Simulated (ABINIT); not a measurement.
# Ni: geometry relaxation (part 1 of 3)

The run: geometry relaxation of Ni (2 atoms in the cell). Method and program: Kohn-Sham DFT of a periodic cell, PBEsol, JTH PAW PBE v2.0, spin-polarised (ABINIT 10.8.3).

The structure derives from a Materials Project entry.

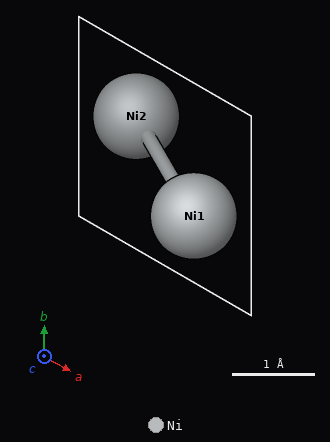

Fig. 1: The starting structure (ball-and-stick view of the cell of the calculation, along the c axis; atoms are numbered from 1 in the order of the input). An atom can appear more than once, as a periodic image.

**Input file**
```
# Pseudopotentials
pp_dirpath "./"
pseudos "Ni.GGA_PBE-JTH.xml"

# Structure
acell 2.4480228978 2.4480228979 4.07280757 Angstrom
rprim
     1.0000000000     0.0000000000     0.0000000000
    -0.5000000000     0.8660254038     0.0000000000
     0.0000000000     0.0000000000     1.0000000000
ntypat 1
znucl 28
natom 2
typat 1 1
xcart
     2.3130464121     1.3354379684     5.7723681492
    -0.0000000002     2.6708759372     1.9241227164
chkprim 0
chksymtnons 0
tolsym 1.0e-6

# Plane-wave basis
ecut 41.0
pawecutdg 63.0
pawxcdev 0

# k points
kptopt 1
ngkpt 7 7 4
nshiftk 1
shiftk 0.0 0.0 0.0

# Exchange and correlation
ixc -116133

# Bands and occupations
nband 23
occopt 3
tsmear 0.05 eV

# Spin
nsppol 2
spinat
     0.0000000000     0.0000000000     1.0000000000
     0.0000000000     0.0000000000     1.0000000000

# SCF cycle
nstep 100
tolvrs 1.0e-9

# Output
iomode 3
prtwf 0
prtden 0
prteig 0
prtebands 0
enunit 2

# Relaxation
ionmov 22
ntime 60
tolmxf 5.0e-5
optcell 2
dilatmx 1.08
ecutsm 0.5
```

Run on 4 threads of Arm Neoverse V2, 24 GiB of memory available, shared host.

Launched with:
```bash
mpirun --bind-to none -np 4 abinit run.abi > log 2>&1
```

**Output**
```
.Version 10.8.3 of ABINIT
 Symmetries : space group P6_3/m m c (#194); Bravais hP (primitive hexag.)
================================================================================
 Values of the parameters that define the memory need of the present run
     intxc =       0    ionmov =      22      iscf =      17    lmnmax =      18
     lnmax =       6     mgfft =      48  mpssoang =       3    mqgrid =    3001
     natom =       2  nloc_mem =       2    nspden =       2   nspinor =       1
    nsppol =       2      nsym =      24    n1xccc =       1    ntypat =       1
    occopt =       3   xclevel =       2
       mpw =        2268          nfft =       43200          nkpt =          24
Pmy_natom=         1
 PAW method is used; the additional fine FFT grid is defined by:
   mgfftf=        60    nfftf =     77760
================================================================================
================================================================================

--------------------------------------------------------------------------------
------------- Echo of variables that govern the present computation ------------
--------------------------------------------------------------------------------
 -outvars: echo values of preprocessed input variables --------
            acell      4.6260928268E+00  4.6260928270E+00  7.6964908708E+00 Bohr
              amu      5.86900000E+01
          chkprim           0
      chksymtnons           0
          dilatmx      1.08000000E+00
             ecut      4.10000000E+01 Hartree
           ecutsm      5.00000000E-01 Hartree
           enunit           2
           ionmov          22
              ixc     -116133
         kptrlatt        7    0    0      0    7    0      0    0    4
          kptrlen      3.07859635E+01
            natom           2
            nband          23
            ngfft          30      30      48
          ngfftdg          36      36      60
             nkpt          24
           nspden           2
           nsppol           2
            nstep         100
             nsym          24
            ntime          60
           ntypat           1
           occopt           3
          optcell           2
        pawecutdg      6.30000000E+01 Hartree
         pawxcdev           0
           prtden           0
        prtebands           0
           prteig           0
            prtwf           0
            rprim      1.0000000000E+00  0.0000000000E+00  0.0000000000E+00
                      -5.0000000000E-01  8.6602540380E-01  0.0000000000E+00
                       0.0000000000E+00  0.0000000000E+00  1.0000000000E+00
          spgroup         194
           spinat      0.0000000000E+00  0.0000000000E+00  1.0000000000E+00
                       0.0000000000E+00  0.0000000000E+00  1.0000000000E+00
           tolsym      1.00000000E-06
           tolvrs      1.00000000E-09
           tsmear      1.83746611E-03 Hartree
            typat      1  1
           useylm           1
           xangst      1.2240114485E+00  7.0668333879E-01  3.0546056761E+00
                      -4.0430889613E-10  1.4133666783E+00  1.0182018911E+00
            xcart      2.3130464127E+00  1.3354379680E+00  5.7723681505E+00
                      -7.6403308396E-10  2.6708759376E+00  1.9241227151E+00
             xred      6.6666666633E-01  3.3333333297E-01  7.4999999966E-01
                       3.3333333300E-01  6.6666666630E-01  2.4999999966E-01
            znucl       28.00000

================================================================================

 chkinp: Checking input parameters for consistency.

================================================================================
== DATASET  1 ==================================================================

--- !DatasetInfo
iteration_state: {dtset: 1, }
dimensions: {natom: 2, nkpt: 24, mband: 23, nsppol: 2, nspinor: 1, nspden: 2, mpw: 2268, }
cutoff_energies: {ecut:  41.0, pawecutdg:  63.0, }
electrons: {nelect:   3.60000000E+01, charge:   0.00000000E+00, occopt:   3.00000000E+00, tsmear:   1.83746611E-03, }
meta: {optdriver: 0, ionmov: 22, optcell: 2, iscf: 17, paral_kgb: 0, }
...

 Real(R)+Recip(G) space primitive vectors, cartesian coordinates (Bohr,Bohr^-1):
 R(1)=  4.6260928  0.0000000  0.0000000  G(1)=  0.2161651  0.1248030  0.0000000
 R(2)= -2.3130464  4.0063139  0.0000000  G(2)=  0.0000000  0.2496060  0.0000000
 R(3)=  0.0000000  0.0000000  7.6964909  G(3)=  0.0000000  0.0000000  0.1299293
 Unit cell volume ucvol=  1.4264353E+02 bohr^3
 Angles (23,13,12)=  9.00000000E+01  9.00000000E+01  1.20000000E+02 degrees

 Coarse grid specifications (used for wave-functions):

 getcut: wavevector=  0.0000  0.0000  0.0000  ngfft=  30  30  48
         ecut(hartree)=     47.822   => boxcut(ratio)=   2.00340

 Fine grid specifications (used for densities):

 getcut: wavevector=  0.0000  0.0000  0.0000  ngfft=  36  36  60
         ecut(hartree)=     73.483   => boxcut(ratio)=   2.01664

--- Pseudopotential description ------------------------------------------------
- pspini: atom type   1  psp file is ./Ni.GGA_PBE-JTH.xml
 Pseudopotential format is: paw10
 basis_size (lnmax)=  6 (lmn_size= 18), orbitals=   0   0   1   1   2   2
 Spheres core radius: rc_sph= 1.81432190
 Shapefunction is SIN type: shapef(r)=[sin(pi*r/rshp)/(pi*r/rshp)]**2
 Radius for shape functions =  1.60094920
 Compensation charge density is not taken into account in XC energy/potential

   1.58344200E+03                                ecore*ucvol(ha*bohr**3)
--------------------------------------------------------------------------------

================================================================================

=== [ionmov=22] Limited-memory Broyden-Fletcher-Goldfarb-Shanno method
================================================================================

--- Iteration: ( 1/60) Internal Cycle: (1/1)
--------------------------------------------------------------------------------

---SELF-CONSISTENT-FIELD CONVERGENCE--------------------------------------------

--- !BeginCycle
iteration_state: {dtset: 1, itime: 1, icycle: 1, }
solver: {iscf: 17, nstep: 100, nline: 4, wfoptalg: 10, }
tolerances: {tolvrs: 1.00E-09, }
...

     iter   Etot(hartree)      deltaE(h)  residm     nres2   difmagsph maxmagsph
 ETOT  1  -340.26108901214    -3.403E+02 4.530E+00 1.157E+02 3.118E-01 3.118E-01
 ETOT  2  -341.85754445092    -1.596E+00 3.643E-02 4.628E+02 8.884E-02 4.006E-01
 ETOT  3  -341.53810508260     3.194E-01 3.831E-02 4.265E+00 1.439E-01 5.446E-01
 ETOT  4  -341.53937723470    -1.272E-03 1.110E-02 8.248E+00 4.239E-03 5.403E-01
 ETOT  5  -341.53467575848     4.701E-03 3.039E-03 2.279E-01 5.107E-02 5.914E-01
 ETOT  6  -341.53482092554    -1.452E-04 8.751E-04 3.492E-01 4.773E-03 5.962E-01
 ETOT  7  -341.53479388025     2.705E-05 5.409E-04 1.862E-01 1.650E-02 6.127E-01
 ETOT  8  -341.53478650728     7.373E-06 4.617E-04 1.174E-01 1.340E-02 6.261E-01
 ETOT  9  -341.53476506453     2.144E-05 4.937E-04 9.906E-03 3.460E-02 6.607E-01
 ETOT 10  -341.53476544630    -3.818E-07 3.879E-04 7.139E-04 1.816E-02 6.788E-01
 ETOT 11  -341.53476523924     2.071E-07 3.478E-04 1.123E-04 1.287E-03 6.801E-01
 ETOT 12  -341.53476521731     2.193E-08 2.925E-04 4.924E-06 1.728E-03 6.784E-01
 ETOT 13  -341.53476521871    -1.398E-09 2.112E-04 2.476E-06 3.287E-04 6.787E-01
 ETOT 14  -341.53476521740     1.310E-09 2.005E-04 1.908E-07 7.368E-05 6.787E-01
 ETOT 15  -341.53476521732     8.038E-11 1.332E-04 3.409E-09 4.979E-06 6.787E-01
 ETOT 16  -341.53476521732    -2.899E-12 1.757E-04 8.206E-11 1.455E-07 6.787E-01

 At SCF step   16       nres2   =  8.21E-11 < tolvrs=  1.00E-09 =>converged.

 Cartesian components of stress tensor (hartree/bohr^3)
  sigma(1 1)=  2.78001707E-05  sigma(3 2)=  0.00000000E+00
  sigma(2 2)=  2.78001615E-05  sigma(3 1)=  0.00000000E+00
  sigma(3 3)=  1.33541163E-04  sigma(2 1)=  1.83601571E-12

--- !ResultsGS
iteration_state: {dtset: 1, itime: 1, icycle: 1, }
comment   : Summary of ground state results
lattice_vectors:
- [  4.6260928,   0.0000000,   0.0000000, ]
- [ -2.3130464,   4.0063139,   0.0000000, ]
- [  0.0000000,   0.0000000,   7.6964909, ]
lattice_lengths: [   4.62609,    4.62609,    7.69649, ]
lattice_angles: [ 90.000,  90.000, 120.000, ] # degrees, (23, 13, 12)
lattice_volume:   1.4264353E+02
convergence: {deltae: -2.899E-12, res2:  8.206E-11, residm:  1.757E-04, diffor: null, }
etotal    :  -3.41534765E+02
entropy   :   0.00000000E+00
fermie    :   4.35906123E-01
cartesian_stress_tensor: # hartree/bohr^3
- [  2.78001707E-05,   1.83601571E-12,   0.00000000E+00, ]
- [  1.83601571E-12,   2.78001615E-05,   0.00000000E+00, ]
- [  0.00000000E+00,   0.00000000E+00,   1.33541163E-04, ]
pressure_GPa:  -1.8549E+00
xred      :
- [  6.6667E-01,   3.3333E-01,   7.5000E-01, Ni]
- [  3.3333E-01,   6.6667E-01,   2.5000E-01, Ni]
cartesian_forces: # hartree/bohr
- [ -0.00000000E+00,   2.68840164E-28,  -0.00000000E+00, ]
- [ -0.00000000E+00,  -2.68840164E-28,  -0.00000000E+00, ]
force_length_stats: {min:   2.68840164E-28, max:   2.68840164E-28, mean:   2.68840164E-28, }
...

 Integrated electronic and magnetization densities in atomic spheres:
 ------------------------------------------------------------------------------------------------------------
 Radius=ratsph(iatom), smearing ratsm=  0.0000. Diff(up-dn)=approximate z local magnetic moment.
    Atom    Radius    up_density   dn_density  Total(up+dn)  Diff(up-dn)
    1 Ni   1.81432     8.261526     7.582868     15.844393     0.678658
    2 Ni   1.81432     8.261526     7.582868     15.844393     0.678658
 ------------------------------------------------------------------------------------------------------------
  Sum:                16.523051    15.165735     31.688786     1.357316
 Total magnetization (from the atomic spheres):                1.357316
 Total magnetization (exact up - dn):                          1.293571

---OUTPUT-----------------------------------------------------------------------

 Cartesian coordinates (xcart) [bohr]
  2.31304641266403E+00  1.33543796804942E+00  5.77236815050600E+00
 -7.64033083958124E-10  2.67087593755058E+00  1.92412271509400E+00
 Reduced coordinates (xred)
  6.66666666333946E-01  3.33333332970972E-01  7.49999999660626E-01
  3.33333333000612E-01  6.66666666304306E-01  2.49999999660625E-01
 Cartesian forces (fcart) [Ha/bohr]; max,rms= 2.68840E-28 1.55215E-28 (free atoms)
 -0.00000000000000E+00  2.68840164265631E-28 -0.00000000000000E+00
 -0.00000000000000E+00 -2.68840164265631E-28 -0.00000000000000E+00
 Gradient of E wrt nuclear positions in reduced coordinates (gred)
 -0.00000000000000E+00 -1.07705808926175E-27 -0.00000000000000E+00
  0.00000000000000E+00  1.07705808926175E-27  0.00000000000000E+00
 Scale of Primitive Cell (acell) [bohr]
  4.62609282679314E+00  4.62609282698211E+00  7.69649087082399E+00
 Real space primitive translations (rprimd) [bohr]
  4.62609282679314E+00  0.00000000000000E+00  0.00000000000000E+00
 -2.31304641349105E+00  4.00631390850346E+00  0.00000000000000E+00
  0.00000000000000E+00  0.00000000000000E+00  7.69649087082399E+00
 Unitary Cell Volume (ucvol) [Bohr^3]=  1.42643529535440E+02
 Angles (23,13,12)= [degrees]
  9.00000000000000E+01  9.00000000000000E+01  1.19999999999554E+02
 Lengths [Bohr]
  4.62609282679314E+00  4.62609282704445E+00  7.69649087082399E+00
 Stress tensor in cartesian coordinates (strten) [Ha/bohr^3]
  2.78001706525421E-05  1.83601571017807E-12  0.00000000000000E+00
  1.83601571017807E-12  2.78001614947287E-05  0.00000000000000E+00
  0.00000000000000E+00  0.00000000000000E+00  1.33541162670475E-04
 Total energy (etotal) [Ha]= -3.41534765217323E+02

--- Iteration: ( 2/60) Internal Cycle: (1/1)
--------------------------------------------------------------------------------

---SELF-CONSISTENT-FIELD CONVERGENCE--------------------------------------------

--- !BeginCycle
iteration_state: {dtset: 1, itime: 2, icycle: 1, }
solver: {iscf: 17, nstep: 100, nline: 4, wfoptalg: 10, }
tolerances: {tolvrs: 1.00E-09, }
...

     iter   Etot(hartree)      deltaE(h)  residm     nres2   difmagsph maxmagsph
 ETOT  1  -341.53800842480    -3.415E+02 1.608E-02 4.692E+00 6.102E-01 6.102E-01
 ETOT  2  -341.54558275797    -7.574E-03 6.884E-04 1.370E+01 1.015E-01 7.117E-01
 ETOT  3  -341.53474636317     1.084E-02 1.363E-03 1.319E-01 5.460E-02 6.571E-01
 ETOT  4  -341.53483737569    -9.101E-05 2.200E-04 1.380E-02 9.813E-03 6.669E-01
 ETOT  5  -341.53482660967     1.077E-05 4.478E-05 1.871E-03 1.944E-03 6.688E-01
 ETOT  6  -341.53482737426    -7.646E-07 1.113E-05 6.749E-04 2.934E-03 6.717E-01
 ETOT  7  -341.53482794322    -5.690E-07 1.892E-05 3.460E-04 4.482E-03 6.762E-01
 ETOT  8  -341.53482779950     1.437E-07 1.862E-05 5.011E-06 2.042E-03 6.783E-01
 ETOT  9  -341.53482781196    -1.245E-08 1.232E-05 1.039E-06 2.294E-04 6.785E-01
 ETOT 10  -341.53482781179     1.650E-10 1.703E-05 1.432E-07 1.853E-04 6.787E-01
 ETOT 11  -341.53482781175     4.337E-11 8.685E-06 2.283E-09 1.863E-05 6.787E-01
 ETOT 12  -341.53482781175    -5.002E-12 1.627E-05 2.776E-10 2.465E-06 6.787E-01
```

Time and hardware: the PBEsol cell relaxation behind this (2 atoms in its input) took 2 min of wall time on 4 MPI ranks of Arm Neoverse V2. The machine was shared with other jobs.
